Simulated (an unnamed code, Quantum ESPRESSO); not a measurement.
## CdS (Hawleyite): third-order response

Aim: Raman and infrared lines of CdS (Hawleyite).

Program: Quantum ESPRESSO 8.0 development, patched. Level of theory: DFT LDA, scalar-relativistic, plane waves, PseudoDojo norm-conserving pseudopotentials. Results are calculated unless marked as measured.

### Step 1. Set-up

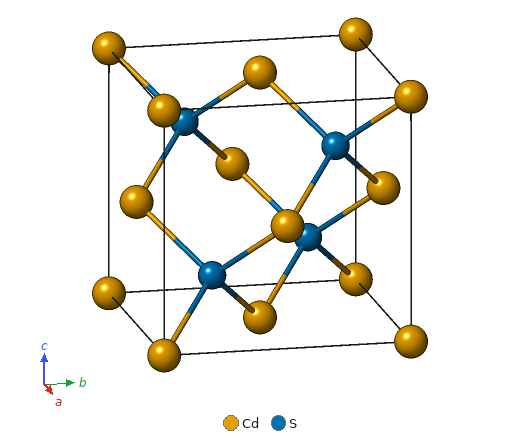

The cell as given, slightly off an axis (cadmium orange, sulfur blue). This picture shows the conventional cell, with its axes. Bonds to atoms that aren't drawn are left out. Some periodic images of atoms are drawn too.

### Step 2. A probe with smearing

A cheap run with smearing and empty bands tells whether the crystal has a gap, which decides between fixed occupations and smearing later on.

Input file probe.in:

```
&CONTROL
  calculation = 'scf'
  prefix      = 'x'
  outdir      = './tmp'
  pseudo_dir  = './pseudo'
  tprnfor     = .true.
  tstress     = .true.
  verbosity   = 'high'
/
&SYSTEM
  ibrav       = 0
  nat         = 2
  ntyp        = 2
  ecutwfc     = 102.0
  occupations = 'smearing'
  smearing    = 'gaussian'
  degauss     = 0.01
/
&ELECTRONS
  conv_thr         = 1.0d-07
  mixing_beta      = 0.7
  electron_maxstep = 100
/
ATOMIC_SPECIES
 Cd    112.4140  Cd.upf
 S      32.0600  S.upf
CELL_PARAMETERS angstrom
    -2.916500000    0.000000000    2.916500000
     0.000000000    2.916500000    2.916500000
    -2.916500000    2.916500000    0.000000000
ATOMIC_POSITIONS crystal
 Cd     0.000000000   0.000000000   0.000000000
 S      0.250000000   0.250000000   0.250000000
K_POINTS automatic
 6 6 6 0 0 0
```

On the command line:

```bash
OMP_NUM_THREADS=1 mpirun -n 8 pw.x -nk 8 -in probe.in > probe.out
```

Output:

```text
[banners, grids, parts of the stress and lines that vanish by symmetry left out]
Program PWSCF v.8.0dev
     In Cd.upf r*V + 2Z of the local potential adds  1.5E-02 Ry bohr^3 between 6 and 10 bohr.
     Times the mean valence density, that enters the energy per atom
[...]
kinetic-energy cutoff     =     102.0000  Ry
     charge density cutoff     =     408.0000  Ry
     scf convergence threshold =      1.0E-07
[...]
Exchange-correlation= SLA-PW-NOGX-NOGC
                           (   1   4   0   0   0   0   0)
[...]
24 Sym. Ops. (no inversion) found
[...]
(     0          1          0      )
                  (     0          0          1      )
[...]
(  0.0000000  1.0000000  0.0000000 )
                  (  0.0000000  0.0000000  1.0000000 )
[...]
(     1          0         -1      )
[...]
(  0.0000000  1.0000000  0.0000000 )
[...]
(    -1          0          1      )
                  (    -1          0          0      )
[...]
(  0.0000000  0.0000000  1.0000000 )
                  (  0.0000000 -1.0000000  0.0000000 )
[...]
number of k points=    16  Gaussian smearing, width (Ry)=  0.0100
[...]
End of self-consistent calculation
[...]
the Fermi energy is     7.1471 ev
!    total energy              =    -372.77644532 Ry
[...]
convergence has been achieved in   7 iterations
[...]
atom    1 type  1   force =     0.00000000    0.00000000    0.00000000
     atom    2 type  2   force =     0.00000000    0.00000000    0.00000000
[...]
Total force =     0.000000     Total SCF correction =     0.000000
[...]
total   stress  (Ry/bohr**3)                   (kbar)     P=      -24.22
[...]
XML data file, charge density, pseudopotentials, collected wavefunctions

   JOB DONE.
```

Elapsed: 5.4 s, on 8 MPI ranks of Intel Xeon at 2.70GHz, shared host.

Numbers from this step:

```
volume per atom   : 24.81 Å³
pressure          : -2.422 GPa
gap on the k-mesh : 0.8604 eV
```

A gap of 0.86 eV opens on this mesh, so the crystal is taken as an insulator; the start stands at -2.4 GPa.

### Step 3. Relaxation

The harmonic expansion starts where the forces on the atoms vanish, and stress shifts the frequencies, so cell and atoms are relaxed with tight thresholds.

Input file relax.in:

```
&CONTROL
  calculation   = 'vc-relax'
  prefix        = 'x'
  outdir        = './tmp'
  pseudo_dir    = './pseudo'
  tprnfor       = .true.
  tstress       = .true.
  forc_conv_thr = 2.0d-05
  etot_conv_thr = 1.0d-07
  nstep         = 40
/
&SYSTEM
  ibrav       = 0
  nat         = 2
  ntyp        = 2
  ecutwfc     = 102.0
  occupations = 'fixed'
  nbnd        = 15
/
&ELECTRONS
  conv_thr         = 1.0d-11
  mixing_beta      = 0.7
  electron_maxstep = 100
/
&IONS
/
&CELL
  press_conv_thr = 0.2
/
ATOMIC_SPECIES
 Cd    112.4140  Cd.upf
 S      32.0600  S.upf
CELL_PARAMETERS angstrom
    -2.916500000    0.000000000    2.916500000
     0.000000000    2.916500000    2.916500000
    -2.916500000    2.916500000    0.000000000
ATOMIC_POSITIONS crystal
 Cd     0.000000000   0.000000000   0.000000000
 S      0.250000000   0.250000000   0.250000000
K_POINTS automatic
 10 10 10 0 0 0
```

On the command line:

```bash
OMP_NUM_THREADS=1 mpirun -n 8 pw.x -nk 8 -in relax.in > relax.out
```

Output:

```text
[banners, grids, parts of the stress and lines that vanish by symmetry left out]
[banner, memory and clock lines left out]
Program PWSCF v.8.0dev

[...]
kinetic-energy cutoff     =     102.0000  Ry
     charge density cutoff     =     408.0000  Ry
     scf convergence threshold =      1.0E-11
[...]
energy convergence thresh.=      1.0E-07
     force convergence thresh. =      2.0E-05
     press convergence thresh. =      2.0E-01
     Exchange-correlation= SLA-PW-NOGX-NOGC
                           (   1   4   0   0   0   0   0)
[...]
24 Sym. Ops. (no inversion) found
[...]
number of k points=    47
[...]
End of self-consistent calculation
[...]
highest occupied, lowest unoccupied level (ev):     6.7025    7.5649
!    total energy              =    -372.77668365 Ry
[...]
convergence has been achieved in  10 iterations
[...]
atom    1 type  1   force =    -0.00000000    0.00000000    0.00000000
     atom    2 type  2   force =     0.00000000   -0.00000000   -0.00000000
     Total force =     0.000000     Total SCF correction =     0.000000
[...]
total   stress  (Ry/bohr**3)                   (kbar)     P=      -24.06
[...]
number of bfgs steps    =   0
[...]
CELL_PARAMETERS (angstrom)
[...]
ATOMIC_POSITIONS (crystal)
Cd               0.0000000000        0.0000000000        0.0000000000
S                0.2500000000        0.2500000000        0.2500000000
[...]
New effective cutoffs (rho, wfc):  410.15  102.84
[...]
End of self-consistent calculation
[...]
highest occupied, lowest unoccupied level (ev):     6.8793    7.7678
!    total energy              =    -372.77725252 Ry
[...]
convergence has been achieved in   6 iterations
[...]
atom    1 type  1   force =     0.00000000    0.00000000   -0.00000000
     atom    2 type  2   force =     0.00000000    0.00000000    0.00000000
     Total force =     0.000000     Total SCF correction =     0.000000
[...]
total   stress  (Ry/bohr**3)                   (kbar)     P=      -16.76
[...]
number of bfgs steps    =   1
[...]
CELL_PARAMETERS (angstrom)
[...]
ATOMIC_POSITIONS (crystal)
Cd              -0.0000000000       -0.0000000000        0.0000000000
S                0.2500000000        0.2500000000        0.2500000000
[...]
New effective cutoffs (rho, wfc):  415.25  104.12
[...]
End of self-consistent calculation
[...]
highest occupied, lowest unoccupied level (ev):     7.1511    8.0785
!    total energy              =    -372.77770541 Ry
[...]
convergence has been achieved in   8 iterations
[...]
atom    1 type  1   force =     0.00000000    0.00000000    0.00000000
     atom    2 type  2   force =     0.00000000    0.00000000    0.00000000
     Total force =     0.000000     Total SCF correction =     0.000000
[...]
total   stress  (Ry/bohr**3)                   (kbar)     P=       -4.97
[...]
number of bfgs steps    =   2
[...]
CELL_PARAMETERS (angstrom)
[...]
ATOMIC_POSITIONS (crystal)
[...]
New effective cutoffs (rho, wfc):  417.39  104.65
[...]
End of self-consistent calculation
[...]
highest occupied, lowest unoccupied level (ev):     7.2660    8.2094
!    total energy              =    -372.77774592 Ry
[...]
convergence has been achieved in   8 iterations
[...]
atom    1 type  1   force =     0.00000000    0.00000000   -0.00000000
     atom    2 type  2   force =     0.00000000    0.00000000    0.00000000
     Total force =     0.000000     Total SCF correction =     0.000000
[...]
total   stress  (Ry/bohr**3)                   (kbar)     P=        0.23
[...]
number of bfgs steps    =   3
[...]
CELL_PARAMETERS (angstrom)
[...]
ATOMIC_POSITIONS (crystal)
[...]
New effective cutoffs (rho, wfc):  417.29  104.63
[...]
End of self-consistent calculation
[...]
highest occupied, lowest unoccupied level (ev):     7.2609    8.2036
!    total energy              =    -372.77774601 Ry
[...]
convergence has been achieved in   5 iterations
[...]
atom    1 type  1   force =     0.00000000    0.00000000   -0.00000000
     atom    2 type  2   force =     0.00000000    0.00000000    0.00000000
     Total force =     0.000000     Total SCF correction =     0.000000
[...]
total   stress  (Ry/bohr**3)                   (kbar)     P=       -0.00
[...]
bfgs converged in   5 scf cycles and   4 bfgs steps
[...]
End of BFGS Geometry Optimization
     Final enthalpy           =    -372.7777460094 Ry
     File ./tmp/x.bfgs deleted, as requested
[...]
CELL_PARAMETERS (angstrom)
[...]
ATOMIC_POSITIONS (crystal)
Cd              -0.0000000000       -0.0000000000        0.0000000000
S                0.2500000000        0.2500000000        0.2500000000
[...]
Final scf calculation at the relaxed structure.
[...]
kinetic-energy cutoff     =     102.0000  Ry
     charge density cutoff     =     408.0000  Ry
     scf convergence threshold =      1.0E-13
[...]
press convergence thresh. =      2.0E-01
     Exchange-correlation= SLA-PW-NOGX-NOGC
                           (   1   4   0   0   0   0   0)
[...]
24 Sym. Ops. (no inversion) found
[...]
number of k points=    47
[...]
End of self-consistent calculation
[...]
highest occupied, lowest unoccupied level (ev):     7.2609    8.2036
!    total energy              =    -372.77771699 Ry
[...]
convergence has been achieved in  11 iterations
[...]
atom    1 type  1   force =     0.00000000    0.00000000    0.00000000
     atom    2 type  2   force =     0.00000000    0.00000000    0.00000000
     Total force =     0.000000     Total SCF correction =     0.000000
[...]
total   stress  (Ry/bohr**3)                   (kbar)     P=       -0.29
[...]
XML data file, charge density, pseudopotentials, collected wavefunctions
```

Wall time 89 s (8 MPI ranks); 12 min of CPU time.

The steps of the relaxation:

```
step  energy less that of the first step (eV)  largest force (eV/Å)  pressure (GPa)  volume (Å³)
   1                                   0.0000                0.0000           -2.41        49.62
   2                                  -0.0077                0.0000           -1.68        49.01
   3                                  -0.0139                0.0000           -0.50        48.11
   4                                  -0.0145                0.0000            0.02        47.74
   5                                  -0.0145                0.0000            0.00        47.76
   6                                  -0.0141                0.0000           -0.03        47.76
```

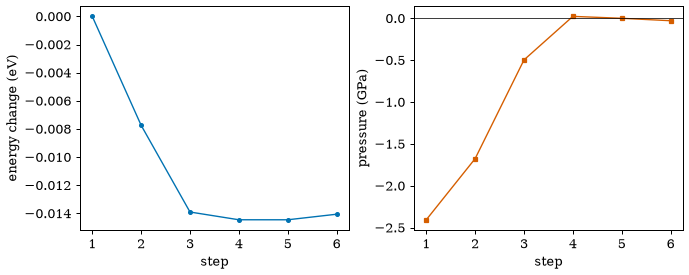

Energy and pressure along the relaxation.

```
conventional cell, symmetrised  before  after  change
                         a (Å)   5.833  5.759  -1.3 %
                         b (Å)   5.833  5.759  -1.3 %
                         c (Å)   5.833  5.759  -1.3 %
              volume (Å³/atom)   24.81  23.88  -3.7 %
```

Final coordinates:

```
CELL_PARAMETERS angstrom
-2.87960 0.00000 2.87960
0.00000 2.87960 2.87960
-2.87960 2.87960 0.00000
ATOMIC_POSITIONS crystal
Cd 0.00000 0.00000 0.00000
S 0.25000 0.25000 0.25000
```

The last row of the table of steps is pw.x's closing run on a basis chosen anew for the final cell, so its energy can jump.

Read from the output:

```yaml
volume_per_atom: 23.88 Å³
pressure: -0.02900 GPa
gap_on_the_k_mesh: 0.9427 eV
```

The volume changes by -3.7 % from the cell with which this run began.

### Step 4. Self-consistent run for the response

Perturbation theory inherits every error of the wavefunctions, so the threshold is set near the limit of the arithmetic. With a gap, occupations are fixed, which also allows the response to an electric field.

Input file scf.in:

```
&CONTROL
  calculation = 'scf'
  prefix      = 'x'
  outdir      = './tmp'
  pseudo_dir  = './pseudo'
  tprnfor     = .true.
  tstress     = .true.
/
&SYSTEM
  ibrav       = 0
  nat         = 2
  ntyp        = 2
  ecutwfc     = 102.0
  occupations = 'fixed'
  nbnd        = 15
/
&ELECTRONS
  conv_thr         = 1.0d-12
  mixing_beta      = 0.7
  electron_maxstep = 100
/
ATOMIC_SPECIES
 Cd    112.4140  Cd.upf
 S      32.0600  S.upf
CELL_PARAMETERS angstrom
    -2.879599214    0.000000000    2.879599214
     0.000000000    2.879599214    2.879599214
    -2.879599214    2.879599214    0.000000000
ATOMIC_POSITIONS crystal
 Cd     0.000000000   0.000000000   0.000000000
 S      0.250000000   0.250000000   0.250000000
K_POINTS automatic
 12 12 12 0 0 0
```

On the command line:

```bash
OMP_NUM_THREADS=1 mpirun -n 8 pw.x -nk 8 -in scf.in > scf.out
```

Output:

```text
[banners, grids, parts of the stress and lines that vanish by symmetry left out]
[banner, memory and clock lines left out]
Program PWSCF v.8.0dev

[...]
kinetic-energy cutoff     =     102.0000  Ry
     charge density cutoff     =     408.0000  Ry
     scf convergence threshold =      1.0E-12
[...]
Exchange-correlation= SLA-PW-NOGX-NOGC
                           (   1   4   0   0   0   0   0)
[...]
24 Sym. Ops. (no inversion) found
[...]
number of k points=    72
[...]
End of self-consistent calculation
[...]
highest occupied, lowest unoccupied level (ev):     7.2607    8.2036
!    total energy              =    -372.77772241 Ry
[...]
convergence has been achieved in  11 iterations
[...]
atom    1 type  1   force =     0.00000000    0.00000000    0.00000000
     atom    2 type  2   force =    -0.00000000    0.00000000   -0.00000000
     Total force =     0.000000     Total SCF correction =     0.000000
[...]
total   stress  (Ry/bohr**3)                   (kbar)     P=       -0.28
[...]
XML data file, charge density, pseudopotentials, collected wavefunctions
```

It took 33 s on 8 MPI ranks; 4.3 min of CPU time.

Numbers from this step:

```
pressure          : -0.02800 GPa
gap on the k-mesh : 0.9429 eV
```

The cell stands at -0.028 GPa, close enough for phonons.

(Continued in part 2 of 3.)

[Host names and launcher messages were left out of these logs when they were recorded.]

[Logs are printed without paths, hosts, clocks, repeated set-up lines and the standing remarks that a program may print on its own settings, such as how far it seeks lower states.]

[Hosts, paths, dates, database ids (printed as entryN), source tags and the programs' standing remarks are cut or masked in the printed files.]
